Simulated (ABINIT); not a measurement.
**CaF2 (Fluorite): G0W0 with ABINIT, start to end**

How does a plane-wave GW calculation on CaF2 (Fluorite) run from the first input to the gap?

Program: ABINIT 10.8.3. Level of theory: PBE and many-body steps on it, plane waves. Results are calculated unless marked as measured.

**1. The structure**

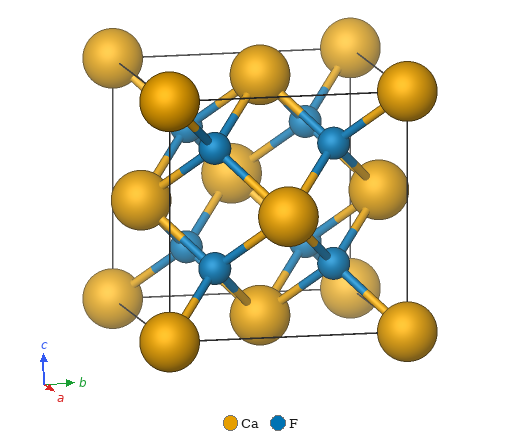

Start, viewed slightly off an axis; calcium orange, fluorine blue. This picture shows the conventional cell, with its axes. Some periodic images of atoms are drawn too.

The cell and positions come from the Crystallography Open Database and are kept as given unless a step says otherwise.

**2. Ground state**

This step: ABINIT 10.8.3; DFT, PBE, plane waves, norm-conserving pseudopotentials.

The ground-state density comes first.

run.abi

```
acell 3*1.0 Angstrom
rprim 
  0.000000000000 2.731000000000 2.731000000000
  2.731000000000 0.000000000000 2.731000000000
  2.731000000000 2.731000000000 -0.000000000000
ntypat 2
znucl 20 9
natom 3
typat 1 2 2
xred 
  0.000000000000 0.000000000000 0.000000000000
  0.250000000000 0.250000000000 0.250000000000
  0.750000000000 0.750000000000 0.750000000000
pp_dirpath "pseudos"
pseudos "Ca.upf, F.upf"
ecut 36
ngkpt 6 6 6
nshiftk 1
shiftk 0 0 0
kptopt 1
chksymbreak 0
nband 17
occopt 1
tolvrs 1e-10
nstep 60
prtwf 0
optforces 0
optstress 0
indata_prefix "in"
outdata_prefix "out"
tmpdata_prefix "tmp"
```

Launch:

```sh
$ OMP_NUM_THREADS=1 mpirun -n 4 abinit run.abi > log
```

Numbers of over 12 decimals in the logs are rounded to 6 here.

Log:

```text
.Version 10.8.3 of ABINIT. v10.8.2 released Aug 2026.

 Symmetries : space group Fm -3 m (#225); Bravais cF (face-center cubic)
================================================================================
 Values of the parameters that define the memory need of the present run
     intxc =       0    ionmov =       0      iscf =       7    lmnmax =       6
     lnmax =       6     mgfft =      40  mpssoang =       3    mqgrid =    3001
     natom =       3  nloc_mem =       1    nspden =       1   nspinor =       1
    nsppol =       1      nsym =      48    n1xccc =    2501    ntypat =       2
    occopt =       1   xclevel =       2
-    mband =          17        mffmem =           1         mkmem =           4
       mpw =        2858          nfft =       64000          nkpt =          16
================================================================================
  Rough estimation (10% accuracy) of disk space for files :
================================================================================

--------------------------------------------------------------------------------
------------- Echo of variables that govern the present computation ------------
--------------------------------------------------------------------------------
 -outvars: echo values of preprocessed input variables --------
            acell      1.8897261259E+00  1.8897261259E+00  1.8897261259E+00 Bohr

      chksymbreak           0
             ecut      3.60000000E+01 Hartree
-          fftalg         312

              ixc     -101130
              kpt      0.00000000E+00  0.00000000E+00  0.00000000E+00
                       1.66666667E-01  0.00000000E+00  0.00000000E+00
                       3.33333333E-01  0.00000000E+00  0.00000000E+00
                       5.00000000E-01  0.00000000E+00  0.00000000E+00
                       1.66666667E-01  1.66666667E-01  0.00000000E+00
                       3.33333333E-01  1.66666667E-01  0.00000000E+00
                       5.00000000E-01  1.66666667E-01  0.00000000E+00
                      -3.33333333E-01  1.66666667E-01  0.00000000E+00
                      -1.66666667E-01  1.66666667E-01  0.00000000E+00
   [... 5 further rows ...]
                      -3.33333333E-01  3.33333333E-01  1.66666667E-01
                      -3.33333333E-01  5.00000000E-01  1.66666667E-01
         kptrlatt        6    0    0      0    6    0      0    0    6
          kptrlen      4.37911969E+01
P           mkmem           4
            natom           3
            nband          17
            ngfft          40      40      40
             nkpt          16
            nstep          60
             nsym          48
           ntypat           2
              occ      2.000000  2.000000  2.000000  2.000000  2.000000  2.000000
                       2.000000  2.000000  2.000000  2.000000  2.000000  2.000000
                       0.000000  0.000000  0.000000  0.000000  0.000000
        optforces           0
        optstress           0
            prtwf           0
            rprim      0.0000000000E+00  2.7310000000E+00  2.7310000000E+00
[...]
spgroup         225

           tolvrs      1.00000000E-10

             xred      0.0000000000E+00  0.0000000000E+00  0.0000000000E+00
[...]
znucl       20.00000    9.00000

================================================================================

 chkinp: Checking input parameters for consistency.

================================================================================
== DATASET  1 ==================================================================
-   mpi_nproc: 4, omp_nthreads: 1 (-1 if OMP is not activated)

--- !DatasetInfo
iteration_state: {dtset: 1, }
dimensions: {natom: 3, nkpt: 16, mband: 17, nsppol: 1, nspinor: 1, nspden: 1, mpw: 2858, }
cutoff_energies: {ecut:  36.0, pawecutdg:  -1.0, }
electrons: {nelect:   2.40000000E+01, charge:   0.00000000E+00, occopt:   1.00000000E+00, tsmear:   1.00000000E-02, }

 Real(R)+Recip(G) space primitive vectors, cartesian coordinates (Bohr,Bohr^-1):
 R(1)=  0.0000000  5.1608420  5.1608420  G(1)= -0.0968834  0.0968834  0.0968834
 R(2)=  5.1608420  0.0000000  5.1608420  G(2)=  0.0968834 -0.0968834  0.0968834
 R(3)=  5.1608420  5.1608420  0.0000000  G(3)=  0.0968834  0.0968834 -0.0968834
 Unit cell volume ucvol=  2.7491073E+02 bohr^3
 Angles (23,13,12)=  6.00000000E+01  6.00000000E+01  6.00000000E+01 degrees

 getcut: wavevector=  0.0000  0.0000  0.0000  ngfft=  40  40  40
         ecut(hartree)=     36.000   => boxcut(ratio)=   2.02912

--- Pseudopotential description ------------------------------------------------
- Ca Generated using ONCVPSP code by D. R. Hamann
- 20.00000  10.00000  171031                  znucl, zion, pspdat
12 -101130 2 -1 1766                          pspcod,pspxc,lmax,lloc,mmax
     nproj     2     2     2
  pspatm : epsatm=   12.33471919
         --- l  ekb(1:nproj) -->
[...]
pspatm: atomic psp has been read  and splines computed

- F Generated using ONCVPSP code by D. R. Hamann
-  9.00000   7.00000  171031                  znucl, zion, pspdat
12 -101130 2 -1 832                           pspcod,pspxc,lmax,lloc,mmax
     nproj     2     2     1
  pspatm : epsatm=    4.87625608
         --- l  ekb(1:nproj) -->
[...]
2   -2.441503
 pspatm: atomic psp has been read  and splines computed

   5.30093553E+02                                ecore*ucvol(ha*bohr**3)
--------------------------------------------------------------------------------

_setup2: Arith. and geom. avg. npw (full set) are    2834.199    2834.169

================================================================================

--- !BeginCycle
iteration_state: {dtset: 1, }
solver: {iscf: 7, nstep: 60, nline: 4, wfoptalg: 0, }
tolerances: {tolvrs: 1.00E-10, }

     iter   Etot(hartree)      deltaE(h)  residm     vres2
 ETOT  1  -88.154865761031    -8.815E+01 8.809E-02 2.741E+02
 ETOT  2  -88.178871974641    -2.401E-02 5.204E-02 3.053E+02
 ETOT  3  -88.283308138808    -1.044E-01 4.889E-03 5.949E+00
 ETOT  4  -88.284721903224    -1.414E-03 2.727E-03 1.712E-01
 ETOT  5  -88.284735409524    -1.351E-05 2.334E-03 1.300E-02
 ETOT  6  -88.284736052255    -6.427E-07 5.783E-03 3.836E-04
 ETOT  7  -88.284736062088    -9.832E-09 1.897E-03 4.369E-06
 ETOT  8  -88.284736063206    -1.118E-09 3.032E-03 6.264E-08
 ETOT  9  -88.284736063219    -1.265E-11 6.302E-04 3.478E-09
 ETOT 10  -88.284736063216     3.126E-12 8.414E-04 4.482E-11

 At SCF step   10       vres2   =  4.48E-11 < tolvrs=  1.00E-10 =>converged.

--- !ResultsGS
iteration_state: {dtset: 1, }
comment   : Summary of ground state results
lattice_vectors:
- [  0.0000000,   5.1608420,   5.1608420, ]
- [  5.1608420,   0.0000000,   5.1608420, ]
- [  5.1608420,   5.1608420,  -0.0000000, ]
lattice_lengths: [   7.29853,    7.29853,    7.29853, ]
lattice_angles: [ 60.000,  60.000,  60.000, ] # degrees, (23, 13, 12)
lattice_volume:   2.7491073E+02
convergence: {deltae:  3.126E-12, res2:  4.482E-11, residm:  8.414E-04, diffor:  0.000E+00, }
etotal    :  -8.82847361E+01
entropy   :   0.00000000E+00
fermie    :   4.44485800E-02
cartesian_stress_tensor: null
pressure_GPa: null
xred      :
- [  0.0000E+00,   0.0000E+00,   0.0000E+00, Ca]
- [  2.5000E-01,   2.5000E-01,   2.5000E-01,  F]
- [  7.5000E-01,   7.5000E-01,   7.5000E-01,  F]
cartesian_forces: null
force_length_stats: {min: null, max: null, mean: null, }

 Integrated electronic density in atomic spheres:
 ------------------------------------------------
 Atom  Sphere_radius  Integrated_density
[...]
2        2.00000          7.07180361
    3        2.00000          7.07180361
================================================================================

 ----iterations are completed or convergence reached----

 Mean square residual over all n,k,spin=   73.289E-07; max=  84.140E-05
 reduced coordinates (array xred) for    3 atoms
       0.000000000000      0.000000000000      0.000000000000
       0.250000000000      0.250000000000      0.250000000000
       0.750000000000      0.750000000000      0.750000000000
 rms dE/dt=  0.0000E+00; max dE/dt=  0.0000E+00; dE/dt below (all hartree)
    1       0.000000000000      0.000000000000      0.000000000000
    2       0.000000000000      0.000000000000      0.000000000000
    3       0.000000000000      0.000000000000      0.000000000000

 cartesian coordinates (angstrom) at end:
    1      0.000000     0.000000     0.000000
    2      1.365500     1.365500     1.365500
    3      4.096500     4.096500     4.096500
 length scales=  1.889726125908  1.889726125908  1.889726125908 bohr
              =  1.000000000000  1.000000000000  1.000000000000 angstroms
 prteigrs : about to open file out_EIG
 Fermi (or HOMO) energy (hartree) =   0.04445   Average Vxc (hartree)=  -0.35627
 Eigenvalues (hartree) for nkpt=  16  k points:
 kpt#   1, nband= 17, wtk=  0.00463, kpt=  0.0000  0.0000  0.0000 (reduced coord)
  -1.27968   -0.68522   -0.65691   -0.57890   -0.57890   -0.57890   -0.03237   -0.03237
  -0.03237    0.03516    0.03516    0.03516    0.31390    0.38217    0.38217    0.45720
   0.45720
 prteigrs : prtvol=0 or 1, do not print more k-points.

--- !EnergyTerms
iteration_state     : {dtset: 1, }
comment             : Components of total free energy in Hartree
kinetic             :  4.57674087367182E+01
hartree             :  2.24567023832732E+01
xc                  : -1.85392509793916E+01
Ewald energy        : -6.00259886384456E+01
psp_core            :  1.92823882838467E+00
local_psp           : -7.79686075591101E+01
non_local_psp       : -1.90323883464445E+00
total_energy        : -8.82847360632157E+01
total_energy_eV     : -2.40235005264065E+03
band_energy         : -8.70401713979716E+00

== END DATASET(S) ==============================================================
================================================================================

 -outvars: echo values of variables after computation  --------
           etotal     -8.8284736063E+01
            nband          17
             nkpt          16
          spgroup         225
 [... the other variables as echoed above ...]

 Calculation completed.
```

Run time: 7.7 s. Hardware: 4 MPI ranks of Arm Neoverse V2, shared host; peak memory 0.29 GiB.

This step gave:

```yaml
total_energy: -2402.3501 eV
gap: 7.332 eV
k_of_the_valence_top: 0.5, 0.5, 0
k_of_the_conduction_bottom: 0, 0, 0
least_direct_gap: 7.585 eV
```

The gap is indirect, with the least direct gap 0.25 eV higher.

**3. Bands along the symmetry lines**

Levels along a band path, at the cheap level, show where the edges lie and whether the meshes to come will hold them.

run.abi

```
acell 3*1.0 Angstrom
rprim 
  0.000000000000 2.731000000000 2.731000000000
  2.731000000000 0.000000000000 2.731000000000
  2.731000000000 2.731000000000 -0.000000000000
ntypat 2
znucl 20 9
natom 3
typat 1 2 2
xred 
  0.000000000000 0.000000000000 0.000000000000
  0.250000000000 0.250000000000 0.250000000000
  0.750000000000 0.750000000000 0.750000000000
pp_dirpath "pseudos"
pseudos "Ca.upf, F.upf"
ecut 36
iscf -2
irdden 1
kptopt 0
nkpt 50
kpt 
  0.00000000 0.00000000 0.00000000
  0.06250000 0.00000000 0.06250000
  0.12500000 0.00000000 0.12500000
  0.18750000 0.00000000 0.18750000
  0.25000000 0.00000000 0.25000000
  0.31250000 0.00000000 0.31250000
  0.37500000 0.00000000 0.37500000
  0.43750000 0.00000000 0.43750000
  0.50000000 0.00000000 0.50000000
  0.51562500 0.03125000 0.51562500
  0.53125000 0.06250000 0.53125000
  0.54687500 0.09375000 0.54687500
  0.56250000 0.12500000 0.56250000
  0.57812500 0.15625000 0.57812500
  0.59375000 0.18750000 0.59375000
  0.60937500 0.21875000 0.60937500
  0.62500000 0.25000000 0.62500000
  0.37500000 0.37500000 0.75000000
  0.32812500 0.32812500 0.65625000
  0.28125000 0.28125000 0.56250000
  0.23437500 0.23437500 0.46875000
  0.18750000 0.18750000 0.37500000
  0.14062500 0.14062500 0.28125000
  0.09375000 0.09375000 0.18750000
  0.04687500 0.04687500 0.09375000
  0.00000000 0.00000000 0.00000000
  0.06250000 0.06250000 0.06250000
  0.12500000 0.12500000 0.12500000
  0.18750000 0.18750000 0.18750000
  0.25000000 0.25000000 0.25000000
  0.31250000 0.31250000 0.31250000
  0.37500000 0.37500000 0.37500000
  0.43750000 0.43750000 0.43750000
  0.50000000 0.50000000 0.50000000
  0.50000000 0.46875000 0.53125000
  0.50000000 0.43750000 0.56250000
  0.50000000 0.40625000 0.59375000
  0.50000000 0.37500000 0.62500000
  0.50000000 0.34375000 0.65625000
  0.50000000 0.31250000 0.68750000
  0.50000000 0.28125000 0.71875000
  0.50000000 0.25000000 0.75000000
  0.50000000 0.21875000 0.71875000
  0.50000000 0.18750000 0.68750000
  0.50000000 0.15625000 0.65625000
  0.50000000 0.12500000 0.62500000
  0.50000000 0.09375000 0.59375000
  0.50000000 0.06250000 0.56250000
  0.50000000 0.03125000 0.53125000
  0.50000000 0.00000000 0.50000000
istwfk *1
nband 19
nbdbuf 2
tolwfr 1e-08
nstep 40
prtwf 0
prtvol 0
indata_prefix "in"
outdata_prefix "out"
tmpdata_prefix "tmp"
```

Log:

```text
.Version 10.8.3 of ABINIT. v10.8.2 released Aug 2026.

 Symmetries : space group Fm -3 m (#225); Bravais cF (face-center cubic)
[... echo of the input left out ...]
== DATASET  1 ==================================================================
-   mpi_nproc: 4, omp_nthreads: 1 (-1 if OMP is not activated)

--- !DatasetInfo
iteration_state: {dtset: 1, }
dimensions: {natom: 3, nkpt: 50, mband: 19, nsppol: 1, nspinor: 1, nspden: 1, mpw: 2874, }
cutoff_energies: {ecut:  36.0, pawecutdg:  -1.0, }
electrons: {nelect:   2.40000000E+01, charge:   0.00000000E+00, occopt:   1.00000000E+00, tsmear:   1.00000000E-02, }

 Real(R)+Recip(G) space primitive vectors, cartesian coordinates (Bohr,Bohr^-1):
 R(1)=  0.0000000  5.1608420  5.1608420  G(1)= -0.0968834  0.0968834  0.0968834
 R(2)=  5.1608420  0.0000000  5.1608420  G(2)=  0.0968834 -0.0968834  0.0968834
 R(3)=  5.1608420  5.1608420  0.0000000  G(3)=  0.0968834  0.0968834 -0.0968834
 Unit cell volume ucvol=  2.7491073E+02 bohr^3
 Angles (23,13,12)=  6.00000000E+01  6.00000000E+01  6.00000000E+01 degrees

 getcut: wavevector=  0.0000  0.0000  0.0000  ngfft=  40  40  40
         ecut(hartree)=     36.000   => boxcut(ratio)=   2.02912

--- Pseudopotential description ------------------------------------------------
- Ca Generated using ONCVPSP code by D. R. Hamann
- 20.00000  10.00000  171031                  znucl, zion, pspdat
12 -101130 2 -1 1766                          pspcod,pspxc,lmax,lloc,mmax
     nproj     2     2     2
  pspatm : epsatm=   12.33471919
         --- l  ekb(1:nproj) -->
             0   10.063789    0.972391
             1    3.049878    0.471799
             2   -3.406671   -1.078890
 pspatm: atomic psp has been read  and splines computed

- F Generated using ONCVPSP code by D. R. Hamann
-  9.00000   7.00000  171031                  znucl, zion, pspdat
12 -101130 2 -1 832                           pspcod,pspxc,lmax,lloc,mmax
     nproj     2     2     1
  pspatm : epsatm=    4.87625608
         --- l  ekb(1:nproj) -->
[...]
2   -2.441503
 pspatm: atomic psp has been read  and splines computed

--------------------------------------------------------------------------------

================================================================================
 prteigrs : about to open file out_EIG
 Non-SCF case, kpt    1 (  0.00000  0.00000  0.00000), residuals and eigenvalues=
  1.90E-09  6.74E-09  7.42E-09  1.22E-09  2.24E-09  4.17E-09  2.64E-09  3.02E-09
  2.39E-09  3.12E-09  6.04E-09  6.53E-09  9.95E-10  5.94E-09  8.03E-09  9.79E-09
[...]
-1.2797E+00 -6.8522E-01 -6.5691E-01 -5.7890E-01 -5.7890E-01 -5.7890E-01
 -3.2367E-02 -3.2367E-02 -3.2367E-02  3.5160E-02  3.5160E-02  3.5160E-02
  3.1390E-01  3.8217E-01  3.8217E-01  4.5720E-01  4.5720E-01  4.5720E-01
  6.6866E-01
 Non-SCF case, kpt    2 (  0.06250  0.00000  0.06250), residuals and eigenvalues=
  7.73E-09  6.58E-09  4.58E-09  1.60E-09  7.62E-09  2.50E-09  1.93E-09  3.07E-09
[...]
6.6486E-01
 Non-SCF case, kpt    3 (  0.12500  0.00000  0.12500), residuals and eigenvalues=
[...]
6.5618E-01
[...]
Non-SCF case, kpt   49 (  0.50000  0.03125  0.53125), residuals and eigenvalues=
[...]
5.8984E-01
 Non-SCF case, kpt   50 (  0.50000  0.00000  0.50000), residuals and eigenvalues=
[...]
-5.4144E-02 -1.5724E-02 -1.5724E-02  3.1282E-02  3.1282E-02  4.4449E-02
  3.4376E-01  3.9508E-01  4.1553E-01  4.4421E-01  4.4421E-01  5.3467E-01
  5.9030E-01

--- !ResultsGS
iteration_state: {dtset: 1, }
comment   : Summary of ground state results
lattice_vectors:
- [  0.0000000,   5.1608420,   5.1608420, ]
- [  5.1608420,   0.0000000,   5.1608420, ]
- [  5.1608420,   5.1608420,  -0.0000000, ]
lattice_lengths: [   7.29853,    7.29853,    7.29853, ]
lattice_angles: [ 60.000,  60.000,  60.000, ] # degrees, (23, 13, 12)
lattice_volume:   2.7491073E+02
convergence: {deltae:  0.000E+00, res2:  0.000E+00, residm:  9.965E-09, diffor:  0.000E+00, }
etotal    :  -8.82847361E+01
entropy   :   0.00000000E+00
fermie    :   4.44485800E-02
cartesian_stress_tensor: null
pressure_GPa: null
xred      :
- [  0.0000E+00,   0.0000E+00,   0.0000E+00, Ca]
- [  2.5000E-01,   2.5000E-01,   2.5000E-01,  F]
- [  7.5000E-01,   7.5000E-01,   7.5000E-01,  F]
cartesian_forces: null
force_length_stats: {min: null, max: null, mean: null, }

 Integrated electronic density in atomic spheres:
 ------------------------------------------------
 Atom  Sphere_radius  Integrated_density
[...]
================================================================================

 ----iterations are completed or convergence reached----

 Mean square residual over all n,k,spin=   51.124E-10; max=  99.648E-10
 reduced coordinates (array xred) for    3 atoms
[...]
cartesian coordinates (angstrom) at end:
    1      0.000000     0.000000     0.000000
    2      1.365500     1.365500     1.365500
    3      4.096500     4.096500     4.096500
 length scales=  1.889726125908  1.889726125908  1.889726125908 bohr
              =  1.000000000000  1.000000000000  1.000000000000 angstroms
 prteigrs : about to open file out_EIG
 Eigenvalues (hartree) for nkpt=  50  k points:
 kpt#   1, nband= 19, wtk=  1.00000, kpt=  0.0000  0.0000  0.0000 (reduced coord)
[...]
kpt#   2, nband= 19, wtk=  1.00000, kpt=  0.0625  0.0000  0.0625 (reduced coord)
[...]
kpt#   3, nband= 19, wtk=  1.00000, kpt=  0.1250  0.0000  0.1250 (reduced coord)
[...]
kpt#  49, nband= 19, wtk=  1.00000, kpt=  0.5000  0.0313  0.5313 (reduced coord)
[...]
0.44424    0.53686    0.58984
 kpt#  50, nband= 19, wtk=  1.00000, kpt=  0.5000  0.0000  0.5000 (reduced coord)
  -1.27807   -0.69775   -0.66805   -0.58268   -0.58268   -0.55409   -0.05414   -0.01572
  -0.01572    0.03128    0.03128    0.04445    0.34376    0.39508    0.41553    0.44421
   0.44421    0.53467    0.59030

== END DATASET(S) ==============================================================
================================================================================

 -outvars: echo values of variables after computation  --------
            nband          19
             nkpt          50
          spgroup         225
 [... the other variables as echoed above ...]

 Calculation completed.
```

Elapsed: 11 s, on 4 MPI ranks; peak memory 0.28 GiB.

Numbers from this step:

* gap: 7.332 eV
* k of the valence top: 0.5, 0, 0.5
* k of the conduction bottom: 0, 0, 0
* least direct gap: 7.585 eV

The gap is 7.332 eV, as in the run before at this level.

Electronic bands along the path, in eV, zero at the top of the highest filled band:

```
    point  band 9  band 10  band 11  band 12  band 13  band 14  band 15  band 16
        Γ   -2.09    -0.25    -0.25    -0.25     7.33     9.19     9.19    11.23
        X   -1.64    -0.36    -0.36     0.00     8.14     9.54    10.10    10.88
        U   -1.49    -0.64    -0.44    -0.10     8.40     9.73     9.83    10.36
jump to K   -1.49    -0.64    -0.44    -0.10     8.40     9.73     9.83    10.36
        Γ   -2.09    -0.25    -0.25    -0.25     7.33     9.19     9.19    11.23
        L   -1.28    -1.23    -0.83    -0.83     9.40     9.40     9.77    10.77
        W   -1.03    -1.03    -0.27    -0.09     8.47     9.76     9.95     9.95
        X   -1.64    -0.36    -0.36     0.00     8.14     9.54    10.10    10.88
```

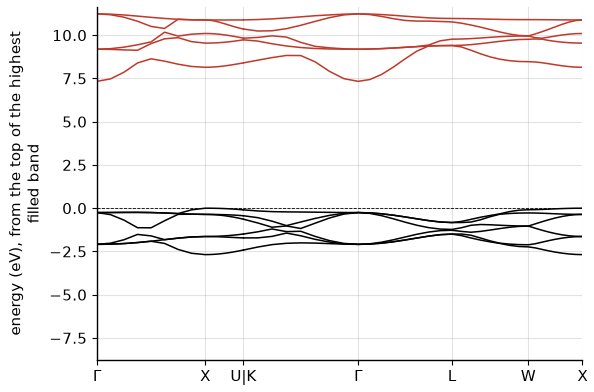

Electronic bands along the path; lines of filled and empty bands in two colours.

(Part 1 of 2 ends here.)

[Paths, hosts, dates, memory and timing lines, banners, echoed tables and standing remarks are left out of the program output.]

[Logs are printed without paths, hosts, clocks, repeated set-up lines and the standing remarks that a program may print on its own settings, such as how far it seeks lower states.]

[Runs of the session that timed out or met a known fault of the program may be left out.]

[Hosts, paths, dates, database ids (printed as entryN), source tags and the programs' standing remarks are cut or masked in the printed files.]

[G0W0 gaps are taken among the corrected bands and points alone; a level outside them can change the order at an edge.]

[Where the unnamed code stands beside ABINIT at settings called matched, ABINIT's density can come from a denser mesh and the files from another edition; pairs whose starting gaps differed by over 0.03 eV were left out, so agreement reads better than it is.]
